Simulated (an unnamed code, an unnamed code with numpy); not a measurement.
# HfO2: hot electrons and the phonons, part 2 of 3

How does electronic heating change the bonding of HfO2?

unnamed code; DFT LDA, scalar-relativistic, plane waves, PAW.

So far. Step 8 (Phonons, smearing width 0.5 eV, width 0.5 eV): Against step 6 (now smearing width 0.5 eV and width 0.5 eV), the free energy moves by -6.7 meV an atom and the gap on the ground-state mesh goes from 3.50 to 3.53 eV. Step 9 (Ground state, smearing width 0.9 eV, width 0.9 eV): Against step 7 (now smearing width 0.9 eV and width 0.9 eV), the free energy moves by -113.3 meV an atom, the gap on the ground-state mesh goes from 3.53 to 3.72 eV and the pressure goes from -16.17 to -12.37 GPa.

### 10. Phonons, smearing width 0.9 eV, width 0.9 eV

The geometry of step 8 again, with the smearing width changed.

Contents of input.yaml:

```yaml
crystal:
  lattice:
    - [0.0, 2.5575, 2.5575]
    - [2.5575, 0.0, 2.5575]
    - [2.5575, 2.5575, 0.0]
  atoms:
    - { symbol: Hf, position: [0.0, 0.0, 0.0] }
    - { symbol: O, position: [0.25, 0.25, 0.25] }
    - { symbol: O, position: [0.75, 0.75, 0.75] }
kpoints:
  mp_grid: { grid: [12, 12, 12] }
hamiltonian:
  xc: lda
scf:
  occupations: { method: fermi_dirac, width: 0.9 }
  n_extra_bands: 9
output:
  eigenvalues: true
phonons:
  method: dfpt
```

Launch:

```console
$ dft run input.yaml --threads 4 --pin off --max-ram 8192MiB --backend cpu --events-out ev --progress --plain --runs-dir out
```

Numbers of over 12 decimals in the logs are rounded to 6 here.

The log of the run:

```text
[...]
Crystal: 3 atoms, lattice volume = 33.456 Å³
Basis set: ecut = 420 eV, 645 PW (Γ), exchange–correlation on 50×50×50 points (8 copies of the dense FFT grid, shifted against one another)
Bands: 28, of which v1, the nominal top of the filled ones, is band 19 counted from 1 (18 counted from 0)
Symmetry: 48 space group operations
k-points: 163 of 1728 (irreducible under 8 space group operations, time reversal used)
[...]
k-point 2: bands = [... 15 lower, 10.4436, 13.6049, 13.9063, 13.9063, 19.2785, 19.2785, 21.4250, 24.1947, ... 5 higher]
  k-point 162: bands = [... 15 lower, 12.4382, 12.4382, 13.5792, 14.7483, 19.6905, 20.0846, 21.9827, 21.9827, ... 5 higher]
[...]
ASR residual: 8.308e-4 → 0.000e0 eV/Å²; symmetrization residual: 7.037e-7 eV/Å²
  ASR residual per site (eV/Å²): 8.31e-4 6.12e-4 6.12e-4
  Γ frequencies (cm⁻¹): 0.00 0.00 0.00 207.28 207.28 207.28 526.02 526.02 526.02
[...]
[key lines of the parts left out:]
SCF converged after 9 iterations
Free energy (F): -16593.226182 eV
Fermi energy:    16.810567 eV
```

It took 15 s on 4 threads of Arm Neoverse V1, shared host; peak memory 0.72 GiB; 56 s of CPU time.

Against step 8 (now smearing width 0.9 eV and width 0.9 eV), the free energy moves by -113.3 meV an atom and the gap on the ground-state mesh goes from 3.53 to 3.72 eV.

### 11. The series

This step: DFT LDA, scalar-relativistic, plane waves, PAW (unnamed code with numpy post-processing).

At the cell of the ground state; adiabatic phonons, no LO-TO term. Series, by row:

| Fermi-Dirac width x as an electron temperature (eV) | electron temperature (K) | pressure change (GPa) | gap between the band sets (eV) | Fermi level - valence top (eV) | largest force component (eV/Å) | highest Γ mode (cm⁻¹) | lowest optical Γ mode (cm⁻¹) | lowest mode off Γ (cm⁻¹) |
| --- | --- | --- | --- | --- | --- | --- | --- | --- |
| 0.05 | 580 | 0.001 | 3.505 | 1.768 | 0 | 537.6 | 174.4 | - |
| 0.2 | 2321 | 0.001 | 3.505 | 1.743 | 0 | 537.6 | 174.4 | - |
| 0.5 | 5802 | 0.381 | 3.528 | 1.711 | 0 | 536.5 | 177.4 | - |
| 0.9 | 10444 | 4.176 | 3.719 | 1.862 | 0 | 526 | 207.3 | - |

Table of frequency by Fermi-Dirac width x as an electron temperature:

| Fermi-Dirac width x as an electron temperature (eV) | highest Γ mode (cm⁻¹) | lowest optical Γ mode (cm⁻¹) |
| --- | --- | --- |
| 0.050 | 538 | 174 |
| 0.200 | 538 | 174 |
| 0.500 | 536 | 177 |
| 0.900 | 526 | 207 |

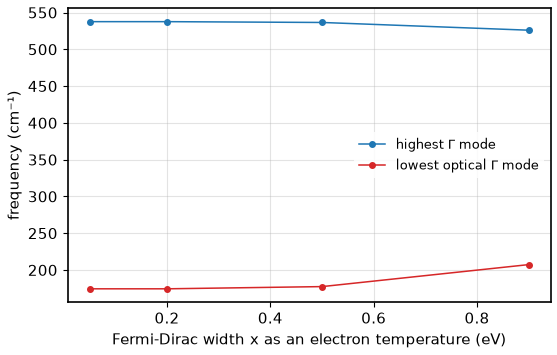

Frequency, plotted against Fermi-Dirac width x as an electron temperature.

### 12. Dispersion with thermal carriers, carrier screening no

The reference: the carriers enter the force constants, but the long-range dipole term is left unscreened.

This step: DFT LDA, scalar-relativistic, plane waves, PAW (unnamed code).

input.yaml, the sections that differ from step 10:

```yaml
scf:
  occupations: { method: fermi_dirac, width: 0.2 }
  n_extra_bands: 9
phonons:
  method: dfpt
  qmesh: [2, 2, 2]
  temperatures: { t_max: 1000, t_step: 50 }
  qpath:
    path:
      - [[0.0, 0.0, 0.0], [0.5, 0.0, 0.5], [0.625, 0.25, 0.625]]
      - [[0.375, 0.375, 0.75], [0.0, 0.0, 0.0], [0.5, 0.5, 0.5], [0.5, 0.25, 0.75], [0.5, 0.0, 0.5]]
    npoints: 10
# crystal, kpoints, hamiltonian, output: as in step 10
```

The log of the run:

```text
Warning: phonons: the dynamical matrix that this run interpolates holds no multipole term above the dipole-dipole one, and a site of this crystal is no centre of inversion, so its interpolated transverse optical and acoustic branches and sound speeds can stay off near Gamma, and the density of states and the thermodynamics with them. What a run solves at a wave vector of phonons.qpoints, Gamma apart, where the deck admits one, is free of this, and under fd what a larger phonons.supercell samples
[...]
Crystal: 3 atoms, lattice volume = 33.456 Å³
Basis set: ecut = 420 eV, 645 PW (Γ), exchange–correlation on 50×50×50 points (8 copies of the dense FFT grid, shifted against one another)
Bands: 28, of which v1, the nominal top of the filled ones, is band 19 counted from 1 (18 counted from 0)
Symmetry: 48 space group operations
k-points: 72 of 1728
[...]
SCF iter   1: F=—  HF=-16592.892816 eV  |F-HF|=—  |Δ(HF+E_count)|=         —  Δρ=1.87e-2  dr2=1.06e-1  ethr=1.77e-3  ⟨swp⟩=4.7  Hψ=7421  notcnv=0
[...]
SCF iter   9: F=-16592.866167 eV  HF=-16592.866167 eV  |F-HF|=1.09e-11  |Δ(HF+E_count)|=  1.46e-11  Δρ=3.15e-8  dr2=1.14e-13  ethr=1.00e-12  ⟨swp⟩=9.3  Hψ=9342  notcnv=0
SCF 1 converged in 9 iterations: F = -16592.866167 eV  dr2 = 1.14e-13
[...]
iter 1 solved again at ethr=1.55e-8 eV; its pass at ethr=3.10e-3 eV (dr2=5.88e-6 eV) is discarded
SCF iter   1: F=—  HF=-16592.866167 eV  |F-HF|=—  |Δ(HF+E_count)|=         —  Δρ=1.97e-7  dr2=5.56e-12  ethr=1.55e-8  ⟨swp⟩=3.4  Hψ=12988  notcnv=0
eigensolver tolerance schedule: the retry pair's looser diagonalisation over-reported the residual by 1058794.33 of it (diagonalisation noise at an unbounded share of the residual, at the tolerance the schedule requests for it); recorded, not acted on — ethr = c·dr2/N_el stays at c = 1.0e-1
[...]
SCF iter   2: F=—  HF=-16592.866167 eV  |F-HF|=—  |Δ(HF+E_count)|=   5.24e-7  Δρ=1.88e-7  dr2=9.67e-12  ethr=1.00e-12  ⟨swp⟩=7.0  Hψ=9277  notcnv=0
SCF iter   3: F=-16592.866167 eV  HF=-16592.866167 eV  |F-HF|=0.00e0  |Δ(HF+E_count)|=  3.64e-12  Δρ=6.68e-8  dr2=7.02e-13  ethr=1.00e-12  ⟨swp⟩=1.6  Hψ=4389  notcnv=0
SCF 2 converged in 3 iterations: F = -16592.866167 eV  dr2 = 7.02e-13
k-points: 163 of 1728 (irreducible under 8 space group operations, time reversal used)
[...]
SCF iter   3: F=-16592.866160 eV  HF=-16592.866160 eV  |F-HF|=7.28e-12  |Δ(HF+E_count)|=  1.46e-11  Δρ=2.09e-7  dr2=1.29e-11  ethr=1.00e-12  ⟨swp⟩=1.8  Hψ=10252  notcnv=0
SCF 3 converged in 3 iterations: F = -16592.866160 eV  dr2 = 1.29e-11
NSCF: frozen V_eff on 1 k-points
[...]
DFPT response loops at q = (0, 0, 0) (fractional): preconditioner auto → Kerker (q_TF=auto, 2.787 Å⁻¹) (partly filled bands, converged f_vac=0.066); β = 1.00, the filter's whole step (`scf.mixing.beta` (0.50) is not read by the response loops under this deck's `scf.mixing.preconditioner`; to damp them name `kerker` or `kerker_dos`, under which they read `scf.mixing.beta`, and type it under 1.00, their step now; both keys bind the ground state too); Broyden in place of MSR1
[...]
SCF converged after 9 iterations
Free energy (F): -16592.866167 eV
[...]
Internal energy: -16592.866079 eV  (E = F + TS)
E sigma→0 (E₀):  -16592.866123 eV
Entropy (-TS):   -0.000088 eV (-0.029 meV/atom)
Fermi energy:    16.863858 eV
[...]
--- Band table (eV; the first three rows and the last of 72) ---
  k-point 0: bands = [... 15 lower, 9.8335, 14.5082, 14.5082, 14.5082, 18.7492, 18.7492, 20.5271, 25.1616, ... 5 higher]
  k-point 1: bands = [... 15 lower, 10.0264, 14.2866, 14.3710, 14.3710, 18.8881, 18.8881, 20.8246, 24.8235, ... 5 higher]
  k-point 2: bands = [... 15 lower, 10.5410, 13.7508, 14.0481, 14.0481, 19.1920, 19.1920, 21.4769, 24.1405, ... 5 higher]
  k-point 71: bands = [... 15 lower, 12.5616, 12.5616, 13.6983, 14.9185, 19.6647, 19.9716, 21.9073, 21.9073, ... 5 higher]
--- Phonons (Γ-DFPT): 2 representative perturbations + reference (Σ response iterations 6) ---
  ASR residual: 2.303e-6 → 0.000e0 eV/Å²; symmetrization residual: 3.284e-7 eV/Å²
  ASR residual per site (eV/Å²): 7.72e-7 2.30e-6 2.30e-6
  Γ frequencies (cm⁻¹): 0.00 0.00 0.00 174.38 174.38 174.38 537.65 537.65 537.65
  Unit cell's response to a homogeneous field, on a k mesh of 12×12×12: 1 representative field direction (Σ response iterations 7)
  ε∞ (high-frequency dielectric tensor):
        5.430914     0.000000     0.000000
        0.000000     5.430914     0.000000
        0.000000    -0.000000     5.430914
  ε⁰ (static dielectric tensor): not given — the deck does not say what the cell's rigid motions are, and on a molecule in a box or a wire the rigid rotations would enter the sum over the modes at Γ. For a crystal or a slab, whose only rigid motions are the translations, set phonons.rigid_motions: translations.
  Born effective charges Z* (e; rows j = field, columns β = displacement):
    site 0:
         5.56004   -0.00000    0.00000
         0.00000    5.56004    0.00000
        -0.00000   -0.00000    5.56004
    site 1:
        -2.78002    0.00000    0.00000
        -0.00000   -2.78002   -0.00000
         0.00000    0.00000   -2.78002
    site 2:
        -2.78002    0.00000   -0.00000
        -0.00000   -2.78002   -0.00000
        -0.00000    0.00000   -2.78002
  Z* charge neutrality: 1.868e-5 e pre-enforcement
  k-mesh period / interband length: 43.4 Å / 1.43 Å = 30.42 at k = (0.0000, 0.0000, 0.0000), direct gap 4.241 eV — 14 or more, which is no proof of convergence
  optical modes at Γ without the LO–TO term, one row a degenerate level:
      ω (cm⁻¹)  modes    IR ((D/Å)²/amu)
        174.38      3            78.8555
        537.65      3             0.0000
  optical modes at Γ + LO–TO along q̂ = [1.0000, 0.0000, 0.0000]:
      ω (cm⁻¹)  modes    IR ((D/Å)²/amu)
        174.38      2            52.5703
        537.65      3             0.0000
        582.20      1            26.2852
  optical modes at Γ + LO–TO along q̂ = [0.0000, 1.0000, 0.0000]:
      ω (cm⁻¹)  modes    IR ((D/Å)²/amu)
        174.38      2            52.5703
        537.65      3             0.0000
        582.20      1            26.2852
  optical modes at Γ + LO–TO along q̂ = [0.0000, 0.0000, 1.0000]:
      ω (cm⁻¹)  modes    IR ((D/Å)²/amu)
        174.38      2            52.5703
        537.65      3             0.0000
        582.20      1            26.2852
--- Phonons (arbitrary-q DFPT): 3 irreducible q on the 2×2×2 mesh ---
  q = [0.0000, 0.0000, 0.0000] (star 1, of the zone-centre solve; hermiticity 7.09e-8, symmetrization 9.00e-13): -0.00 -0.00 -0.00 174.38 174.38 174.38 537.65 537.65 537.65
  q = [0.0000, 0.0000, -0.5000] (star 4, 2 solved perturbations on 476 of 1728 k-point pairs; hermiticity 2.71e-7, symmetrization 9.64e-13): 66.64 66.64 160.20 360.93 360.93 468.88 475.09 475.09 551.34
  q = [0.0000, -0.5000, -0.5000] (star 3, 4 solved perturbations in 886 linear systems a pass and spin channel, the states on 280 of 1728 k-point pairs; hermiticity 9.83e-8, symmetrization 6.71e-13): -253.76 71.23 71.23 240.44 261.30 261.30 519.79 519.79 650.60
  sum rule: each row above includes the acoustic sum rule's correction from the zone centre's row sums; it moved no ω² by more than (0.20 cm⁻¹)²
  mesh force constants: q→R imaginary residual 6.09e-17; ASR residual 2.303e-6 → 0.000e0 eV/Å²; symmetrization residual 8.882e-15 eV/Å²
  interpolated dispersion: 63 rows × 9 modes
  density of states and harmonic sums: on the 22×22×22 q-mesh, interpolated from the force constants of a 2×2×2 supercell (with the dipole–dipole term)
  largest difference from the sums on the solved wave vectors: F 8.24e-2 eV, S 1.33e-4 and C_V 5.01e-5 eV/K
  zero-point energy: 0.174346 eV/cell   skipped modes (ω ≤ 0): 61, of them read as no rigid motion or as one in doubt: 58 (1.648e-1 modes/cell left out, lowest -253.76 cm⁻¹)   left out of the sums: 1.83e-2 of the cell's modes: C_V's classical limit lies that fraction below 3 k_B per atom; for a crystal, a wire or a layer, F and S can be off by more, and a phonons.interpolated_qmesh denser along its periods is the remedy for the sampling
```

Elapsed: 87 s, on 4 threads; peak memory 1.4 GiB; 5.6 min of CPU time.

This step gave:

```
free energy                         : -16592.8662 eV
energy per atom                     : -5530.9554 eV
CBM k                               : 0, -0.5, -0.5
ε static absent                     : rigid_motions_undeclared
lowest on path                      : -253.8 cm⁻¹
zero point energy                   : 0.1743 eV/cell
unstable on mesh                    : yes
share imaginary                     : 0.0199
highest frequency                   : 650.2 cm⁻¹
mean frequency                      : 318.8 cm⁻¹
gap on the ground-state mesh        : 3.505 eV
direct gap on the ground-state mesh : 3.505 eV
```

ε∞:

```
5.43 0.00 0.00
0.00 5.43 0.00
0.00 0.00 5.43
```

Born charge (rows field, columns displacement) (e), principal values of the symmetric part by kind of site:

| atom | atoms with these values | low | middle | high | mean |
| --- | --- | --- | --- | --- | --- |
| Hf1 | 1 | 5.56 | 5.56 | 5.56 | 5.56 |
| O2 | 2 | -2.78 | -2.78 | -2.78 | -2.78 |

In full for O2:

```
-2.78  0.00  0.00
 0.00 -2.78  0.00
 0.00  0.00 -2.78
```

LO-TO term included. Phonon branches along the path, in cm⁻¹:

| point | branch 1 | branch 2 | branch 3 | branch 4 | branch 5 | branch 6 | branch 7 | branch 8 | branch 9 |
| --- | --- | --- | --- | --- | --- | --- | --- | --- | --- |
| Γ | 0 | 0 | 0 | 174 | 174 | 538 | 538 | 538 | 582 |
| X | -254 | 71 | 71 | 240 | 261 | 261 | 520 | 520 | 651 |
| U | -147 | 75 | 120 | 194 | 298 | 314 | 503 | 536 | 620 |
| jump to K | -147 | 75 | 120 | 194 | 298 | 314 | 503 | 536 | 620 |
| Γ | 0 | 0 | 0 | 174 | 174 | 538 | 538 | 538 | 582 |
| L | 67 | 67 | 160 | 361 | 361 | 469 | 475 | 475 | 551 |
| W | 69 | 94 | 103 | 166 | 166 | 429 | 429 | 590 | 591 |
| X | -254 | 71 | 71 | 240 | 261 | 261 | 520 | 520 | 651 |

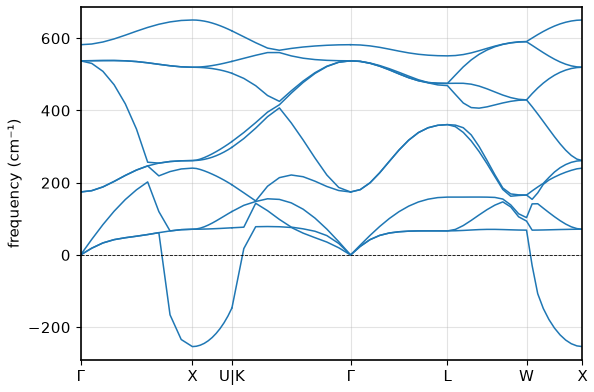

Phonon branches along the path.

The phonon density of states has structure finer than the step of the table below, so its rows give means over 50 cm⁻¹, whole bins alone (the curve runs from -255 to 655 cm⁻¹). Peaks (cm⁻¹: height): 75.0: 0.0548, 155.0: 0.0267, 535.0: 0.0334.

Tetrahedra on 22 22 22, mean over bins of 10 cm⁻¹. The phonon density of states by wavenumber; means over each step:

| wavenumber (cm⁻¹) | phonon density of states (1/cm⁻¹/cell) |
| --- | --- |
| -200 | 8.1e-4 |
| -150 | 8.8e-4 |
| -100 | 6.7e-4 |
| -50 | 5.4e-4 |
| 0 | 7.2e-4 |
| 50 | 0.0207 |
| 100 | 0.0181 |
| 150 | 0.0175 |
| 200 | 0.0127 |
| 250 | 0.0135 |
| 300 | 0.0107 |
| 350 | 0.0105 |
| 400 | 0.00885 |
| 450 | 0.00919 |
| 500 | 0.0148 |
| 550 | 0.0241 |
| 600 | 0.0131 |

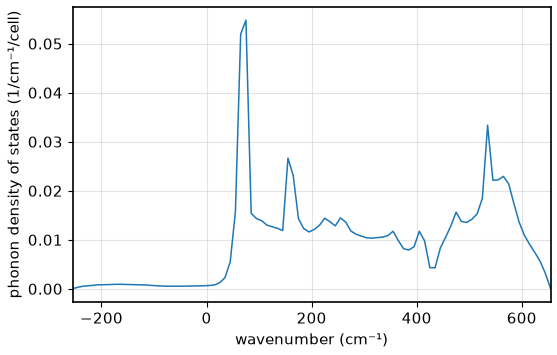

Phonon density of states against wavenumber.

Harmonic. Thermo, by row:

| T (K) | F_vib (meV/atom) | S (J/mol-atom/K) | C_V (J/mol-atom/K) |
| --- | --- | --- | --- |
| 0 | 58.12 | 0 | 0 |
| 50 | 57.71 | 2.529 | 4.555 |
| 100 | 55.19 | 7.183 | 9.189 |
| 150 | 50.3 | 11.64 | 12.93 |
| 200 | 43.18 | 15.79 | 15.88 |
| 250 | 34 | 19.57 | 18.01 |
| 300 | 22.96 | 23 | 19.53 |
| 350 | 10.22 | 26.09 | 20.6 |
| 400 | -4.04 | 28.9 | 21.38 |
| 450 | -19.68 | 31.45 | 21.96 |
| 500 | -36.59 | 33.79 | 22.39 |
| 550 | -54.67 | 35.94 | 22.73 |
| 600 | -73.81 | 37.93 | 22.99 |
| 650 | -93.95 | 39.77 | 23.2 |
| 700 | -115 | 41.5 | 23.36 |
| 750 | -136.9 | 43.12 | 23.5 |
| 800 | -159.7 | 44.64 | 23.62 |
| 850 | -183.2 | 46.07 | 23.71 |
| 900 | -207.4 | 47.43 | 23.79 |
| 950 | -232.3 | 48.72 | 23.86 |
| 1000 | -257.9 | 49.94 | 23.92 |

The C_V, S by temperature; values in J/mol-atom/K:

| temperature (K) | C_V | S |
| --- | --- | --- |
| 0 | 0 | 0 |
| 50 | 4.55 | 2.53 |
| 100 | 9.19 | 7.18 |
| 150 | 12.9 | 11.6 |
| 200 | 15.9 | 15.8 |
| 250 | 18.0 | 19.6 |
| 300 | 19.5 | 23.0 |
| 350 | 20.6 | 26.1 |
| 400 | 21.4 | 28.9 |
| 450 | 22.0 | 31.5 |
| 500 | 22.4 | 33.8 |
| 550 | 22.7 | 35.9 |
| 600 | 23.0 | 37.9 |
| 650 | 23.2 | 39.8 |
| 700 | 23.4 | 41.5 |
| 750 | 23.5 | 43.1 |
| 800 | 23.6 | 44.6 |
| 850 | 23.7 | 46.1 |
| 900 | 23.8 | 47.4 |
| 950 | 23.9 | 48.7 |
| 1000 | 23.9 | 49.9 |

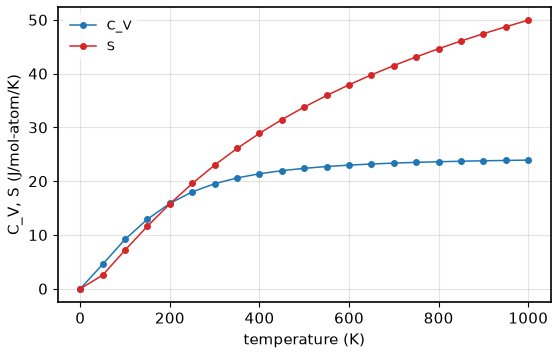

C_V, S, plotted against temperature.

No LO-TO term; unit eigenvectors of the mass-weighted matrix. Modes at Γ, with each element's share of the kinetic energy:

| mode | frequency (cm⁻¹) | symmetry | Hf % | O % |
| --- | --- | --- | --- | --- |
| 1 | 0.0 | T1u | 85 | 15 |
| 2 | 0.0 | T1u | 85 | 15 |
| 3 | 0.0 | T1u | 85 | 15 |
| 4 | 174.4 | T1u | 15 | 85 |
| 5 | 174.4 | T1u | 15 | 85 |
| 6 | 174.4 | T1u | 15 | 85 |
| 7 | 537.6 | T2g | 0 | 100 |
| 8 | 537.6 | T2g | 0 | 100 |
| 9 | 537.6 | T2g | 0 | 100 |

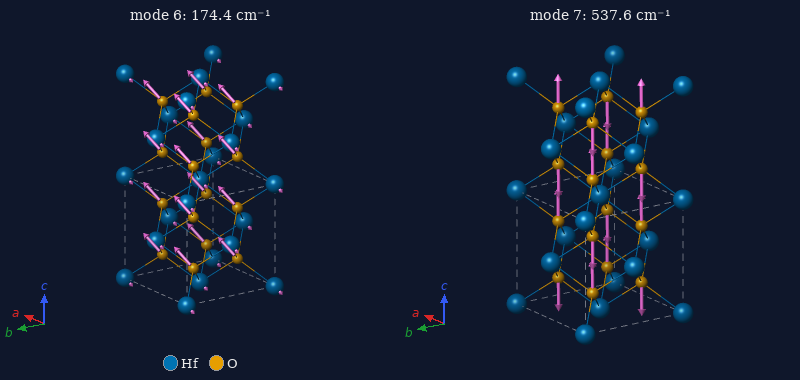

Displacement patterns of modes 6 and 7 at Γ; arrows are exaggerated. 1×1×2 conventional cells are drawn. Some periodic images of atoms are drawn too.

(Part 2 of 3 ends here.)

[Launcher and loader lines and one remark on files are left out of these logs.]

[Logs are printed without paths, hosts, clocks, repeated set-up lines and the standing remarks that a program may print on its own settings, such as how far it seeks lower states.]

[Hosts, paths, dates, database ids (printed as entryN), source tags and the programs' standing remarks are cut or masked in the printed files.]
